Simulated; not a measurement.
Single-point calculation, with input and output: AlN

The run: single-point calculation of AlN (P6₃mc, 4 atoms in the cell). Method and program: DFT PBEsol, scalar-relativistic, plane waves, PAW, no spin polarisation.

The structure derives from an entry of the Crystallography Open Database. It belongs to a series of runs on one base structure; here: band edges of the strained film's bulk. Figures and captions count atoms from 1; the log counts them from 0 in places.

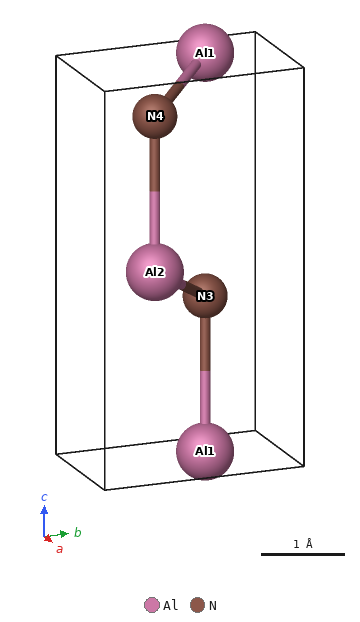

Figure 1. The input geometry (ball-and-stick view of the cell of the calculation, seen slightly off an axis; atoms are numbered from 1 in the order of the input). An atom can appear more than once, as a periodic image. Near neighbours in the periodic cell (some may lie outside the picture): Al has 4 N at 1.91 to 1.92 Å; N has 4 Al at 1.91 to 1.92 Å.

### The input
```yaml
crystal:
  lattice:
    - [3.1962448307, 0.0, 0.0]
    - [-1.5981224153, 2.7680292201, 0.0]
    - [0.0, 0.0, 4.8963285529]
  atoms:
    - { symbol: Al, position: [0.3333333333, 0.6666666667, -0.0026140843] }
    - { symbol: Al, position: [0.6666666667, 0.3333333333, 0.4973859157] }
    - { symbol: "N", position: [0.3333333333, 0.6666666667, 0.3876140843] }
    - { symbol: "N", position: [0.6666666667, 0.3333333333, 0.8876140843] }
basis:
  ecutwfc: 420
kpoints:
  mp_grid: { grid: [9, 9, 6] }
  band_path: { path: [VBM, CBM], npoints: 2 }
hamiltonian:
  xc: pbesol
scf:
  occupations: { method: gaussian, width: 0.02 }
output:
  forces: true
  stress: true
  eigenvalues: true
```

Run on 2 threads of Intel Xeon (Granite Rapids), 32 GiB of memory available, shared host.

Command:
```bash
dft run input.yaml --threads 2 --pin off --max-ram 5120MiB --backend cpu --events-out ev --progress --plain --runs-dir out
```

### Output
```
Engine: dft, x86_64-unknown-linux-gnu
Pseudopotentials: kind: paw
Pseudopotential: Al, paw, valence charge 3, recommended cutoff 420 eV (normal), Al.paw
Pseudopotential: N, paw, valence charge 5, recommended cutoff 420 eV (normal), N.paw
Functional definition: PBEsol
  exchange = pbesol_x
  correlation = pbesol_c
Crystal: 4 atoms, lattice volume = 43.319 Å³
Basis set: ecut = 420 eV, 869 PW (Γ), exchange–correlation on 48×48×72 points (8 copies of the dense FFT grid, shifted against one another)
Bands: 12, of which v1, the nominal top of the filled ones, is band 8 counted from 1 (7 counted from 0)
Symmetry: 12 space group operations
Space group: P63mc (ITA 186), of the structure as read, at distance tolerance 3.5e-5 Å
k-points: 48 of 486 (time reversal used)
Non-local potential: Al, projectors of the file, l = 0: 2, l = 1: 2, l = 2: 1
Non-local potential: N, projectors of the file, l = 0: 2, l = 1: 2, l = 2: 1
PAW form: soft (Blöchl's): semilocal exchange-correlation on the pseudo side does not see the compensation charge
PAW frozen core: Al, regenerated for the run's functional, and the local potential with it (the file was generated under x = pbe(κ = 0.804, μ = 0.2195149727645171), c = pbe(β = 0.06672455060314922))
PAW frozen core: N, regenerated for the run's functional, and the local potential with it (the file was generated under x = pbe(κ = 0.804, μ = 0.2195149727645171), c = pbe(β = 0.06672455060314922))
PAW one-centre angular grid: Al, 110 points (default); XC on 64 Gauss nodes
PAW one-centre angular grid: N, 110 points (default); XC on 64 Gauss nodes
Initial density: superposition of atomic densities (neutral atoms: chi_scale 0, normalization atom), corrected by the library's trained network
Initial wavefunctions: pseudopotential atomic-orbital guess
Functional: x = pbesol(κ = 0.804, μ = 0.12345679012345678), c = pbesol(β = 0.046)
SCF iter   1: F=—  HF=-1811.853272 eV  |F-HF|=—  |Δ(HF+E_count)|=         —  Δρ=1.01e-2  dr2=4.77e-2  ethr=1.77e-3  ⟨swp⟩=6.2  Hψ=3917  notcnv=0
preconditioner: auto → none  [insulator: Δε(μ)=3.482 eV  Ē_g=12.657 eV  σ=0.020 eV  W_gap=1.00  n_scr=8 (ndim 8)  ℏωp=22.6 eV  f_vac=0.000  D(μ)=0.00/eV (n_scr^D=0)  ε∞_Penn≈4.2]
SCF iter   2: F=—  HF=-1811.839963 eV  |F-HF|=—  |Δ(HF+E_count)|=   1.33e-2  Δρ=1.28e-3  dr2=7.74e-4  ethr=2.98e-4  ⟨swp⟩=2.9  Hψ=1421  notcnv=0
SCF iter   3: F=—  HF=-1811.839806 eV  |F-HF|=—  |Δ(HF+E_count)|=   1.56e-4  Δρ=4.69e-4  dr2=5.17e-5  ethr=4.84e-6  ⟨swp⟩=2.2  Hψ=908  notcnv=0
SCF iter   4: F=—  HF=-1811.839654 eV  |F-HF|=—  |Δ(HF+E_count)|=   1.52e-4  Δρ=2.12e-5  dr2=8.02e-8  ethr=6.25e-10  ⟨swp⟩=4.6  Hψ=3211  notcnv=0
iter 5 did not close the SCF: its close was put off for the readings that it lacked (scf_convergence_deferred on its scf_iter line)
SCF iter   5: F=-1811.839654 eV  HF=-1811.839654 eV  |F-HF|=6.43e-11  |Δ(HF+E_count)|=   2.84e-8  Δρ=2.33e-6  dr2=1.16e-9  ethr=5.01e-10  ⟨swp⟩=2.3  Hψ=971  notcnv=0
SCF iter   6: F=-1811.839654 eV  HF=-1811.839654 eV  |F-HF|=2.23e-11  |Δ(HF+E_count)|=  2.20e-10  Δρ=4.16e-7  dr2=4.81e-11  ethr=7.24e-12  ⟨swp⟩=1.1  Hψ=1673  notcnv=0
SCF 1 converged in 6 iterations: F = -1811.839654 eV  dr2 = 4.81e-11
  greatest PAW one-centre occupation: 0.783 electrons in one spin orbital (limit 2), on the N atom at site 3 (counted from 0), in its partial waves of l = 0
NSCF: frozen V_eff on 28 k-points
NSCF: frozen V_eff on 28 k-points
NSCF: frozen V_eff on 28 k-points
NSCF: frozen V_eff on 3 k-points
NSCF: frozen V_eff on 5 k-points
NSCF: frozen V_eff on 3 k-points
NSCF: frozen V_eff on 3 k-points
NSCF: frozen V_eff on 3 k-points
NSCF: frozen V_eff on 3 k-points
NSCF: frozen V_eff on 3 k-points
SCF converged after 6 iterations
Free energy (F): -1811.839654 eV
Harris-Foulkes:  -1811.839654 eV  (|F-HF|=2.23e-11)
Internal energy: -1811.839654 eV  (E = F + TS)
E sigma→0 (E₀):  -1811.839654 eV
Fermi energy:    8.710561 eV
--- Per-component energies (eV) ---
  E_band       = 24.066165
  E_kinetic    = 314.393161
  E_local      = -452.708723  (includes V_loc(G=0)·N_el)
  E_nonlocal   = 110.500584
  E_hartree    = 155.836741
  E_xc         = -200.452527
  E_vxc        = -213.761239  (∫ρ·V_xc dr)
  E_paw        = -1154.936788  (= ΣΔE_a)
  E_vpaw       = -46.031318  (= ΣTr[D̂ρ^β])
  E_aug_tail   = 0.000189  (compensation charges beyond the density's cutoff)
  E_ewald      = -584.566766
  E_core_change = 0.094476  (= ΣΔE_core)
  E_smearing   = -0.000000  (= −TS)
  E_closure    = 0.000000  (closes the sum)
  Σ components = -1811.839654   (vs F -1811.839654, Δ=0.00e0)
--- Forces (eV/Å), atoms counted from 1 ---
  atom   1  Al     0.00000000    -0.00000000    -0.00009570
  atom   2  Al    -0.00000000     0.00000000    -0.00009570
  atom   3  N     -0.00000000     0.00000000     0.00009705
  atom   4  N      0.00000000    -0.00000000     0.00009705
  max |Σ_I F_I| component: 2.70e-6 eV/Å
--- Stress (GPa, compression-positive) ---
      -10.637971       0.000000       0.000000
        0.000000     -10.637971       0.000000
        0.000000       0.000000       0.010550
  P = ⅓ Tr σ = -7.0885 GPa (-70.885 kbar)
--- Band table (eV; the first three rows and the last of 48) ---
  k-point 0: bands = ["-8.2687", "-6.0170", "0.9486", "5.6098", "5.6098", "6.3857", "6.3857", "6.9297", "10.4914", "12.5607", "17.0463", "17.0463"]
  k-point 1: bands = ["-8.1575", "-6.2361", "1.3219", "5.6595", "5.6595", "6.3092", "6.3310", "6.3310", "10.9979", "12.6583", "16.9893", "17.0076"]
  k-point 2: bands = ["-7.8355", "-6.7553", "2.2948", "5.0216", "5.7947", "5.7947", "6.1824", "6.1824", "11.9220", "12.8167", "16.6506", "17.0539"]
  k-point 47: bands = ["-5.8458", "-5.8458", "1.7927", "1.7927", "2.9027", "2.9027", "6.0917", "6.0917", "14.0496", "14.0496", "14.3452", "14.3452"]
```

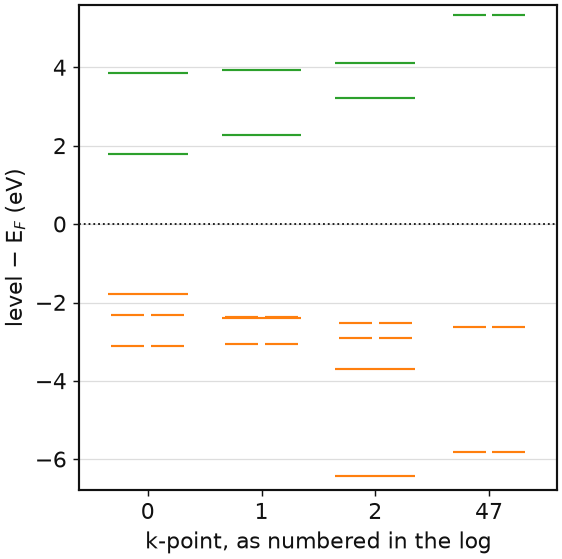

Figure 2. Kohn–Sham levels near the Fermi level (dotted) at the few k-points that the log prints; levels within 0.02 eV of each other stand side by side. Among these points the highest filled and lowest empty levels are 3.56 eV apart, which is the gap on the mesh.

### Key numbers

- outcome: converged
- space group (tolerance 0.01 Å): P6₃mc (186)
- electrons treated: 16
- free energy: −1811.8397 eV
- Fermi energy: 8.711 eV
- gap on the k-point mesh: 3.56 eV
- gap on the band path: 3.56 eV
- pressure: −7.09 GPa
- largest force (length of the vector): under 0.001 eV/Å
- wall time: 1.5 s (CPU time 2.7 s)
- peak memory: 0.35 GiB
